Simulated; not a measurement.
# AlP2H (triplet): relaxing a cheap start

Aim: relax a generated start of AlP2H (triplet) and see which bonds hold.

The runs use an electronic-structure code, Gaussian basis; UKS PBE0/def2-TZVP.

### 1 Starting geometry

4 atoms, charge 0, spin multiplicity 3.

Atoms are counted from 1 here; the program's logs count them from 0.

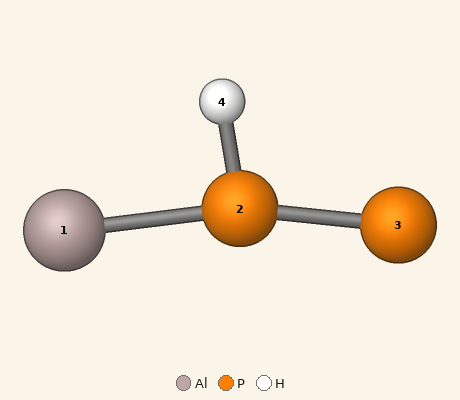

Start geometry, drawn with aluminium light grey, phosphorus orange, hydrogen white; atoms are numbered from 1 in the order of the file.

Coordinates:

```
Al   -2.2935   -0.0560   -0.0011
P    -0.0164    0.1434    0.0008
P     2.0205   -0.1447   -0.0001
H    -0.1926    1.5374    0.0088
```

The start was built by rule and, where that kept it together, relaxed with GFN2-xTB. Sticks and bond lists go by distance. 

### 2 The run

in.yaml

```yaml
crystal:
  periodic: [false, false, false]
  atoms:
    - {symbol: Al, position_ang: [-2.293502, -0.055975, -0.001121]}
    - {symbol: P, position_ang: [-0.016352, 0.143397, 0.000817]}
    - {symbol: P, position_ang: [2.020510, -0.144665, -0.000125]}
    - {symbol: H, position_ang: [-0.192589, 1.537365, 0.008753]}
basis:
  gaussian: {orbitals: def2-TZVP}
magnetization: {spin_polarized: true, initial_magnetization: 2}
hamiltonian: {xc: pbe0}
relax: {f_tol: 0.004, max_steps: 80}
```

Launch:

```bash
> dft run in.yaml --threads 1 --pin off --events-out ev --progress --plain --max-ram 2176MiB
```

Output:

```text
Functional definition: PBE0
  name "PBE0"
  cite "Adamo & Barone, J. Chem. Phys. 110, 6158 (1999) doi:10.1063/1.478522"
  cite "Perdew, Burke & Ernzerhof, Phys. Rev. Lett. 77, 3865 (1996) doi:10.1103/PhysRevLett.77.3865"
  parent pbe
  parameter a = 0.25
  parameter kappa = 0.804
  parameter beta = 0.06672455060314922
  exchange = (1 - a)*pbe_x(kappa = kappa, mu = beta*pi^2/3) + a*exact_x
  correlation = pbe_c(beta = beta)
887 factors; their error is unknown
mean field evaluation 1: about -25176.4884 eV, gradient 1.6e1 eV
mean field evaluation 2: about -25159.9812 eV, gradient 4.6e1 eV
mean field evaluation 4: about -25178.8911 eV, gradient 5.8e0 eV
mean field evaluation 8: about -25179.1743 eV, gradient 1.6e-1 eV
mean field evaluation 16: about -25179.2060 eV, gradient 6.4e-4 eV
mean field -25179.20603610 eV, -925.3187547477 hartree, gradient 5.3e-5 eV, S^2 2.022681; 2 other end points of the search recorded, 0 dependent functions left out
the calculation of the forces begins
reference -25179.20606244 eV, -925.3187557157 hartree; 23, 21 occupied and 94, 96 virtual orbitals, 887 factors
relax step   1: F+E_penalty+E_count = -25179.20603610 eV  Δ(F+E_penalty+E_count) = +0.000e0 eV  max|allowed force component| = 6.625e-1 eV/Å  Δτ_max = 0.0000 Å  (48 SCF iters, accepted)
these checks for a lower state are left out or cut short: starts, cluster_reference, orbital_swaps, neighbouring_geometries, increment
887 factors; their error is unknown
mean field evaluation 32: about -25179.2421 eV, gradient 6.6e-5 eV
mean field -25179.24206914 eV, -925.3200789375 hartree, gradient 6.6e-5 eV, S^2 2.022294; 0 other end points of the search recorded, 0 dependent functions left out
the calculation of the forces begins
reference -25179.24209562 eV, -925.3200799106 hartree; 23, 21 occupied and 94, 96 virtual orbitals, 887 factors
relax step   2: F+E_penalty+E_count = -25179.24206914 eV  Δ(F+E_penalty+E_count) = -3.603e-2 eV  max|allowed force component| = 1.972e-1 eV/Å  Δτ_max = 0.0509 Å  (39 SCF iters, accepted)
these checks for a lower state are left out or cut short: starts, cluster_reference, orbital_swaps, neighbouring_geometries, increment
887 factors; their error is unknown
mean field -25179.25513519 eV, -925.3205591062 hartree, gradient 2.3e-5 eV, S^2 2.021662; 0 other end points of the search recorded, 0 dependent functions left out
the calculation of the forces begins
reference -25179.25516189 eV, -925.3205600871 hartree; 23, 21 occupied and 94, 96 virtual orbitals, 887 factors
relax step   3: F+E_penalty+E_count = -25179.25513519 eV  Δ(F+E_penalty+E_count) = -1.307e-2 eV  max|allowed force component| = 2.017e-1 eV/Å  Δτ_max = 0.0781 Å  (43 SCF iters, accepted)
these checks for a lower state are left out or cut short: starts, cluster_reference, orbital_swaps, neighbouring_geometries, increment
887 factors; their error is unknown
mean field -25179.26711293 eV, -925.3209992801 hartree, gradient 1.3e-5 eV, S^2 2.019758; 0 other end points of the search recorded, 0 dependent functions left out
the calculation of the forces begins
reference -25179.26713977 eV, -925.3210002664 hartree; 23, 21 occupied and 94, 96 virtual orbitals, 887 factors
relax step   4: F+E_penalty+E_count = -25179.26711293 eV  Δ(F+E_penalty+E_count) = -1.198e-2 eV  max|allowed force component| = 9.446e-2 eV/Å  Δτ_max = 0.1010 Å  (44 SCF iters, accepted)
these checks for a lower state are left out or cut short: starts, cluster_reference, orbital_swaps, neighbouring_geometries, increment
887 factors; their error is unknown
mean field -25179.27346165 eV, -925.3212325912 hartree, gradient 1.4e-5 eV, S^2 2.018706; 0 other end points of the search recorded, 0 dependent functions left out
the calculation of the forces begins
reference -25179.27348852 eV, -925.3212335786 hartree; 23, 21 occupied and 94, 96 virtual orbitals, 887 factors
relax step   5: F+E_penalty+E_count = -25179.27346165 eV  Δ(F+E_penalty+E_count) = -6.349e-3 eV  max|allowed force component| = 8.712e-2 eV/Å  Δτ_max = 0.1172 Å  (44 SCF iters, accepted)
these checks for a lower state are left out or cut short: starts, cluster_reference, orbital_swaps, neighbouring_geometries, increment
887 factors; their error is unknown
mean field evaluation 64: about -25179.2735 eV, gradient 1.1e-5 eV
mean field -25179.27347480 eV, -925.3212330743 hartree, gradient 1.1e-5 eV, S^2 2.018635; 0 other end points of the search recorded, 0 dependent functions left out
the calculation of the forces begins
reference -25179.27350163 eV, -925.3212340605 hartree; 23, 21 occupied and 94, 96 virtual orbitals, 887 factors
relax step   6: F+E_penalty+E_count = -25179.27347480 eV  Δ(F+E_penalty+E_count) = -1.315e-5 eV  max|allowed force component| = 7.274e-2 eV/Å  Δτ_max = 0.0154 Å  (43 SCF iters, accepted)
these checks for a lower state are left out or cut short: starts, cluster_reference, orbital_swaps, neighbouring_geometries, increment
887 factors; their error is unknown
mean field -25179.27413247 eV, -925.3212572434 hartree, gradient 6.5e-5 eV, S^2 2.018694; 0 other end points of the search recorded, 0 dependent functions left out
the calculation of the forces begins
reference -25179.27415934 eV, -925.3212582306 hartree; 23, 21 occupied and 94, 96 virtual orbitals, 887 factors
relax step   7: F+E_penalty+E_count = -25179.27413247 eV  Δ(F+E_penalty+E_count) = -6.577e-4 eV  max|allowed force component| = 1.688e-2 eV/Å  Δτ_max = 0.0089 Å  (40 SCF iters, accepted)
these checks for a lower state are left out or cut short: starts, cluster_reference, orbital_swaps, neighbouring_geometries, increment
887 factors; their error is unknown
mean field -25179.27413964 eV, -925.3212575066 hartree, gradient 2.7e-5 eV, S^2 2.018691; 0 other end points of the search recorded, 0 dependent functions left out
the calculation of the forces begins
reference -25179.27416650 eV, -925.3212584937 hartree; 23, 21 occupied and 94, 96 virtual orbitals, 887 factors
relax step   8: F+E_penalty+E_count = -25179.27413964 eV  Δ(F+E_penalty+E_count) = -7.162e-6 eV  max|allowed force component| = 1.991e-3 eV/Å  Δτ_max = 0.0008 Å  (33 SCF iters, accepted)
887 factors; their error is unknown
mean field evaluation 96: about -25179.2741 eV, gradient 1.4e-3 eV
mean field -25179.27413964 eV, -925.3212575066 hartree, gradient 2.7e-5 eV, S^2 2.018691; 3 other end points of the search recorded, 0 dependent functions left out
the calculation of the forces begins
reference -25179.27416650 eV, -925.3212584937 hartree; 23, 21 occupied and 94, 96 virtual orbitals, 887 factors
Total energy: -25179.27416650 eV, -925.3212584937 hartree
Atom 0 at    -2.320966    -0.350728    -0.002822 Å, force    -0.000212    -0.000110    -0.000001 eV/Å
Atom 1 at    -0.051022     0.366638     0.002086 Å, force     0.000920    -0.001991    -0.000011 eV/Å
Atom 2 at     1.913111    -0.319814    -0.001167 Å, force    -0.000723     0.000188     0.000001 eV/Å
Atom 3 at    -0.023056     1.784026     0.010227 Å, force     0.000015     0.001913     0.000011 eV/Å
Dipole moment:    -0.392808     0.055498     0.000181 e Å
```

It took 63 s on 1 thread of Arm Neoverse V1, shared host; peak memory 0.27 GiB.

Along the way:

| step | energy from step 1 (eV) | largest force component (eV/Å) |
| --- | --- | --- |
| 1 | 0.0000 | 0.6625 |
| 2 | -0.0360 | 0.1972 |
| 3 | -0.0491 | 0.2017 |
| 4 | -0.0611 | 0.0945 |
| 5 | -0.0674 | 0.0871 |
| 6 | -0.0674 | 0.0727 |
| 7 | -0.0681 | 0.0169 |
| 8 | -0.0681 | 0.0020 |

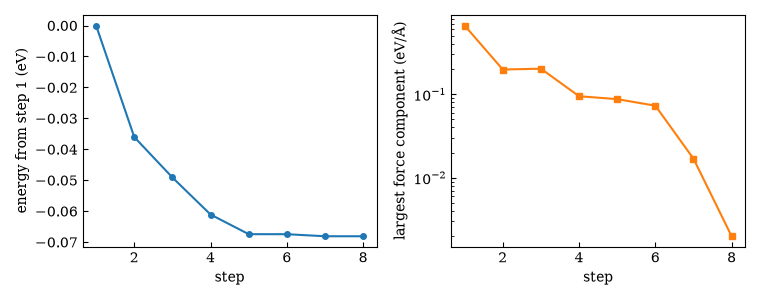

Energy and largest force along the relaxation.

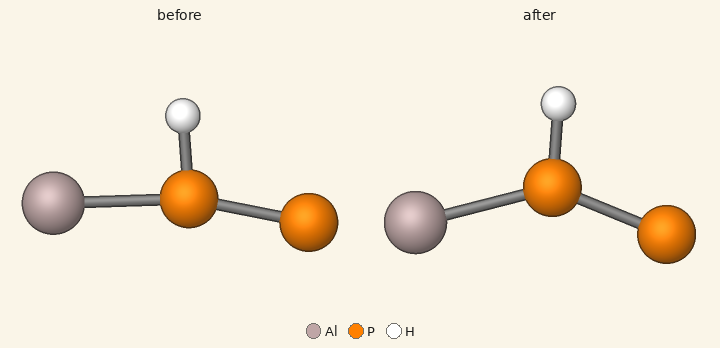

The geometry before (left) and after (right).

Close pairs (by a distance rule), those that changed most:

```
  bond  before (Å)  after (Å)  change (Å)
Al1–P2       2.286      2.381      +0.095
 P2–P3       2.057      2.081      +0.024
 P2–H4       1.405      1.418      +0.013
```

Mulliken charges at the end point, from the report:

```csv
atom,value (e)
Al1,0.21
P2,-0.20
P3,-0.10
H4,0.10
```

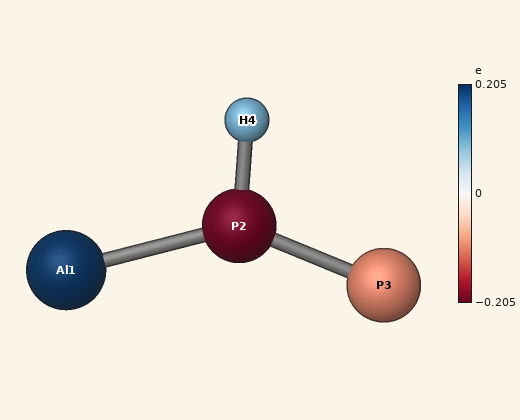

Mulliken charges at the end point, from the report, as colours on the atoms.

At the end: Bond lengths: Al1–P2 2.381 Å, P2–P3 2.081 Å, P2–H4 1.418 Å. Angles: Al1–P2–P3 143.2°, Al1–P2–H4 108.7°, P3–P2–H4 108.1°.

### 3 Summary of results

| quantity | value |
| --- | --- |
| steps | 8 |
| energy gained | 0.068 eV |
| shift from the start (rms) | 0.260 Å |
| total energy | -25179.2742 eV |
| dipole moment | 1.91 D |
| ⟨S²⟩ | 2.019 |

The bonds of the start are those of the end. Al1–P2 went from 2.286 to 2.381 Å. No vibrations were run, so this is a stationary point, not a proven minimum, and this spin need not be the ground state's.
